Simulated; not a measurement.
# Ni_Ca (0) in a 54-atom cell of CaO (Fm-3m), part 3 of 3

How does the lattice of CaO (Fm-3m) respond to Ni_Ca at charge 0, and which states lie at the filling edge? The model is a cell of 54 host atoms with 1 Ca taken out and 1 Ni put in.

Plane-wave PAW DFT, r2SCAN; relaxation and single points of a defect supercell.

So far. Step 2 (Relaxing the atoms, r2SCAN): After 80 cycles the residual stands at 0.21, against 0.72 at cycle 41 and a least value of 0.023. The cap of 80 cycles in the input ended the loop.

**4. Single point on the relaxed structure**

Level of this step: plane-wave PAW DFT, r2SCAN; single point of a neutral defect supercell on the structure relaxed with r2SCAN; PAW set soft_1.

Defect states can disperse in a cell of this size, so the energy is taken again at a 2×2×2 shifted mesh, on the relaxed structure. This run also reports how far each state near the gap is spread.

The sampling is now a 2×2×2 shifted mesh.

q0.point/input.yaml reads:

```yaml
crystal:
  checkpoint: "../q0.relax_smeared.run"
  host: checkpoint
basis:
  ecutwfc: 500
  xc_grid: 2
hamiltonian:
  xc: r2scan
  pseudopotentials: { kind: paw, paw: { folder: soft_1 } }
kpoints:
  mp_grid: { grid: [2, 2, 2], shift: [0.5, 0.5, 0.5] }
scf:
  occupations: { method: fermi_dirac, width: 0.01 }
  max_iter: 80
output:
  forces: true
  eigenvalues: true
  charged_corrections:
    epsilon: 3.85
    static_epsilon: 16.67
    defect_position: [0.666667, 0.666667, 0.333333]
  eigenstates: { localisation: true }
  populations: true
  band_densities: [{ bands: [v1, v1] }, { bands: [c1, c1] }]
  write_density: true
  write_potential: true
  volumetric_format: npy
checkpoint:
  read: "../q0.relax_smeared.run"
  write: "../q0.point.run"
  compress: false
  write_wavefunctions: false
  write_every: 100000
```

Command:

```
dft run input.yaml --threads 4 --pin off --max-ram 15073MiB --backend cpu --events-out ev --progress --plain --runs-dir out
```

Numbers of over 12 decimals in the logs are rounded to 6 here.

The program printed:

```text
[...]
crystal.checkpoint: the structure is that of <dir>, a `relax` run, at its step 14: its result, under r2scan at a charge of 0 e; 54 atoms read, 0 with a starting moment; crystal.structure_sha256 for this input is
[...]
Crystal: 54 atoms, lattice volume = 744.345 Å³
Basis set: ecut = 500 eV, 18883 PW (Γ), exchange–correlation on 150×150×150 points (8 copies of the dense FFT grid, shifted against one another)
Bands: 274, of which v1, the nominal top of the filled ones, is band 220 counted from 1 (219 counted from 0)
Symmetry: 1 space group operations
[...]
k-points: 4 of 8 (time reversal used)
[...]
SCF iter   8: F=-68657.529580 eV  HF=-68657.529580 eV  |F-HF|=6.13e-9  |Δ(HF+E_count)|=   3.20e-8  Δρ=1.72e-6  dr2=1.53e-8  dr2_τ=1.38e-9  ethr=2.27e-11  ⟨swp⟩=18.2  Hψ=8831  notcnv=0
SCF 1 converged in 8 iterations: F = -68657.529580 eV  dr2 = 1.53e-8
[...]
SCF converged after 8 iterations
Free energy (F): -68657.529580 eV
[...]
Internal energy: -68657.529580 eV  (E = F + TS)
E sigma→0 (E₀):  -68657.529580 eV
Entropy (-TS):   -0.000000 eV (-0.000 meV/atom)
Fermi energy:    9.673527 eV
[...]
--- Forces (eV/Å), atoms counted from 1 ---
  atom   1  Ca    -0.00514739     0.00404671     0.00072568
  atom   2  O     -0.00489294     0.00245611    -0.00086145
  [... 25 atoms left out ...]
  atom  28  O     -0.00176409     0.00578753    -0.00608043
  [... 3 atoms left out ...]
  atom  32  O      0.00140369     0.00980198     0.01078958
  [... 1 atom left out ...]
  atom  34  O      0.00796527    -0.00519302     0.00208474
  atom  35  Ca     0.00261497     0.00061529    -0.00197478
  [... 3 atoms left out ...]
  atom  39  Ca    -0.00146816    -0.00301312    -0.00278285
  [... 4 atoms left out ...]
  atom  44  O     -0.00761070     0.00285231    -0.00100222
  atom  45  Ca     0.00072875     0.00294574    -0.00012391
  atom  46  O     -0.00792822    -0.00987758    -0.00899206
  [... 3 atoms left out ...]
  atom  50  O      0.00277223    -0.00765472     0.00689580
  atom  51  Ni    -0.00113454     0.00011605    -0.00147907
  [... 3 atoms left out ...]
  max |Σ_I F_I| component: 1.92e-2 eV/Å
--- Band table (eV) ---
[...]
[... further k-points left out ...]
--- Löwdin populations: 54 sites ---
  site symbol       q [e]
     0     Ca      8.3332
     1      O      7.3656
  [... 25 atoms left out ...]
    27      O      7.2292
  [... 3 atoms left out ...]
    31      O      7.3668
  [... 1 atom left out ...]
    33      O      7.2286
    34     Ca      8.3358
  [... 3 atoms left out ...]
    38     Ca      8.3358
  [... 4 atoms left out ...]
    43      O      7.2289
    44     Ca      8.3358
    45      O      7.3668
  [... 3 atoms left out ...]
    49      O      7.2290
    50     Ni     17.1267
  [... 3 atoms left out ...]
  spilling = 0.017678 (of n_electrons = 440.000000)
--- Band densities, each state counted as filled ---
  window                                       electrons  max residual (eV)  cut levels
  bands: [v1, v1]                               2.000000             1.5e-9           0
  bands: [c1, c1]                               2.000000             1.5e-5           0
```

Run time: 2.1 min. Hardware: 4 threads of Arm Neoverse V1, shared host; peak memory 4.8 GiB; 8.1 min of CPU time.

Under r2SCAN at a 2×2×2 shifted mesh the largest force component on this structure is 0.02 eV/Å.

From eigenstates.tsv, first k-point; energies on the run's zero. The participation number counts the atoms that a state is spread over, of 54; bands count from 0.

| spin | band | energy (eV) | occupation | participation | largest share on | share |
| --- | --- | --- | --- | --- | --- | --- |
| both | 214 | 7.300 | 2.00 | 24.4 | O32 | 0.06 |
| both | 215 | 7.321 | 2.00 | 22.0 | O46 | 0.10 |
| both | 216 | 7.880 | 2.00 | 1.9 | Ni51 | 0.71 |
| both | 217 | 8.723 | 2.00 | 1.4 | Ni51 | 0.85 |
| both | 218 | 8.724 | 2.00 | 1.4 | Ni51 | 0.85 |
| both | 219 | 9.525 | 2.00 | 1.5 | Ni51 | 0.80 |
| both | 220 | 9.825 | 0.00 | 2.2 | Ni51 | 0.66 |
| both | 221 | 12.069 | 0.00 | 39.5 | Ca1 | 0.05 |
| both | 222 | 12.157 | 0.00 | 43.3 | Ca13 | 0.03 |
| both | 223 | 12.175 | 0.00 | 43.3 | Ca5 | 0.04 |
| both | 224 | 12.543 | 0.00 | 42.0 | Ca49 | 0.03 |

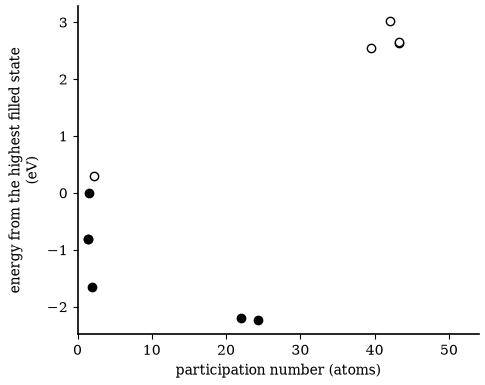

States next to the filling edge at the first k-point: energy against spread. Filled marks are occupied, open marks empty.

Under r2SCAN at the first k-point of a 2×2×2 shifted mesh, the highest filled state is spread over 2 of 54 atoms, and the lowest empty one, 0.30 eV above it, is spread over 2 of 54 atoms.

Valence electrons by atom (Löwdin), nearest atoms first, with the excess over far atoms of the same element, which can also hold differences between inequivalent host sites (the log counts sites from 0):

| atom | distance from the centre (Å) | electrons | excess |
| --- | --- | --- | --- |
| Ni51 | 0.00 | 17.127 | - |
| O34 | 2.08 | 7.229 | -0.137 |
| O28 | 2.09 | 7.229 | -0.137 |
| O44 | 2.09 | 7.229 | -0.137 |
| O50 | 2.09 | 7.229 | -0.137 |
| O46 | 2.66 | 7.367 | 0.001 |
| O32 | 2.67 | 7.367 | 0.001 |
| Ca35 | 3.33 | 8.336 | 0.000 |

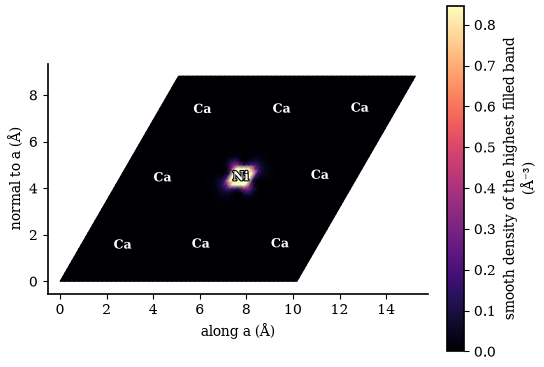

Smooth density of the highest filled band in the ac plane at fractional y = 0.667, through the centre, with atoms of Ca and Ni within 0.45 Å of it.

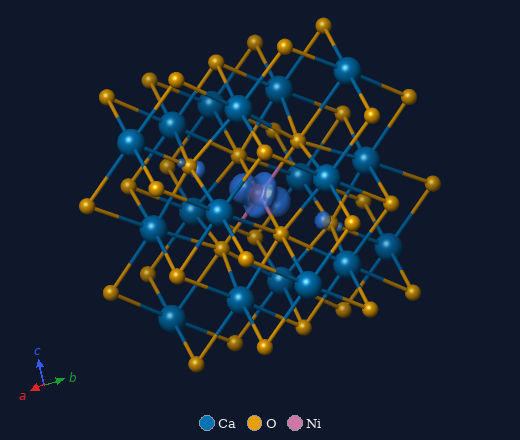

Surface of smooth density of the highest filled band = 0.19 Å⁻³, which holds about 70 % of the integral of its size. Atoms within 5.5 Å of the centre are drawn.

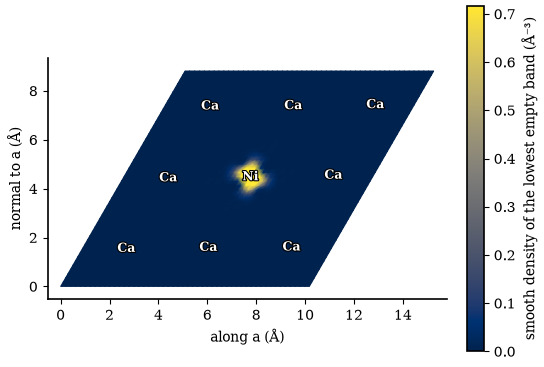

Smooth density of the lowest empty band in the ac plane at fractional y = 0.667, through the centre, with atoms of Ca and Ni within 0.45 Å of it.

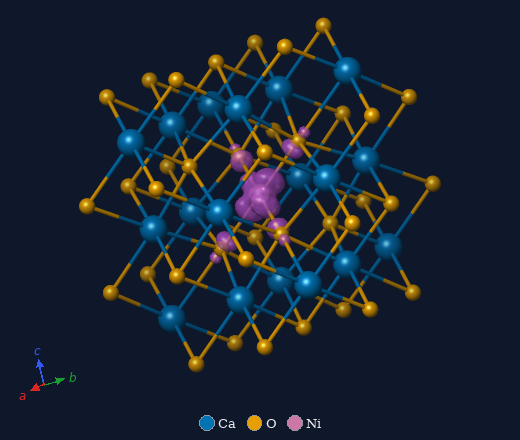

Surface of smooth density of the lowest empty band = 0.13 Å⁻³, which holds about 70 % of the integral of its size. Atoms within 5.5 Å of the centre are drawn.

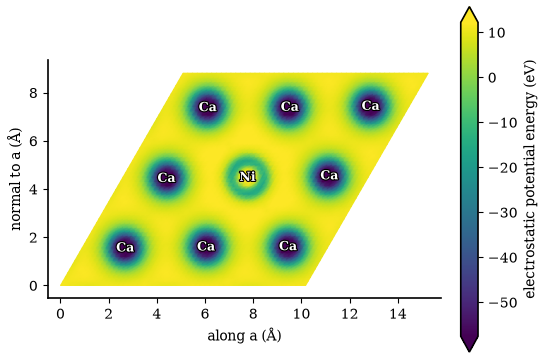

Electrostatic potential energy in the ac plane at fractional y = 0.667, through the centre, with atoms of Ca and Ni within 0.45 Å of it. With pseudopotentials it is smooth inside the atoms' cores, unlike the true potential.

From the caveats of place-levels on the r2SCAN run of this state at a 2×2×2 shifted mesh, each cut to its opening words:

- charge 0: its alignment with the host at atomic sites is doubtful: the cell is too small to show whether the defect's potential has decayed: take a larger one

**5. What came out**

```
charge                                                                 : 0
total moment                                                           : none, the run has no spin polarisation
energy over the lowest state of this charge, uncorrected               : 1.65 eV
energy gained in the first finished relaxation of this state as set up : 0.84 eV, from the randomly displaced start
largest displacement from the ideal sites                              : 0.31 Å
neighbours of Ni51                                                     : O 2.09, O 2.09, O 2.09, O 2.09, O 2.67, O 2.67 Å
move of Ni51 off its site                                              : 0.00 Å
highest filled state at the first k-point                              : spread over 2 of 54 atoms
lowest empty state at the first k-point                                : 0.30 eV above it, spread over 2 of 54 atoms
```

At charge 0 the cell relaxes by 0.84 eV from its start (a figure that depends in part on that start) in its first finished relaxation; after the last one (r2SCAN) atoms stand up to 0.31 Å from the ideal sites; at the first k-point the highest filled state is spread over 2 of 54 atoms and the lowest empty one lies 0.30 eV above it. place-levels (r2SCAN) holds charge 0 at 2 μB (lowest) and 0 μB (1.65 eV over the lowest), and puts (+1/0) at 0.31 eV and (0/−1) at 3.32 eV above the valence top, with a gap of 4.20 eV. Another run of this charge, with another spin or start, lies 1.65 eV lower under r2SCAN at a 2×2×2 shifted mesh, so this is not the ground state. The energy fell by 0.839 eV from the randomly displaced start; against the sites as typed, O34 ends farthest off, by 0.31 Å, once the mean shift is taken out. Fixed occupations did not converge here, and a width of 0.01 eV did. Keep in mind: r2SCAN makes the gap too small and tends to spread out bound carriers.

[Logs are printed without paths, hosts, clocks, repeated set-up lines and the standing remarks that a program may print on its own settings, such as how far it seeks lower states.]

[Hosts, paths, dates, database ids (printed as entryN), source tags and the programs' standing remarks are cut or masked in the printed files.]

[A defect's name tells the site on which it was built; relaxed atoms can leave that site.]

[For some hosts the program warned that the k-mesh of the response run may be too coarse for force constants and the static dielectric constant; such warnings are not shown here.]
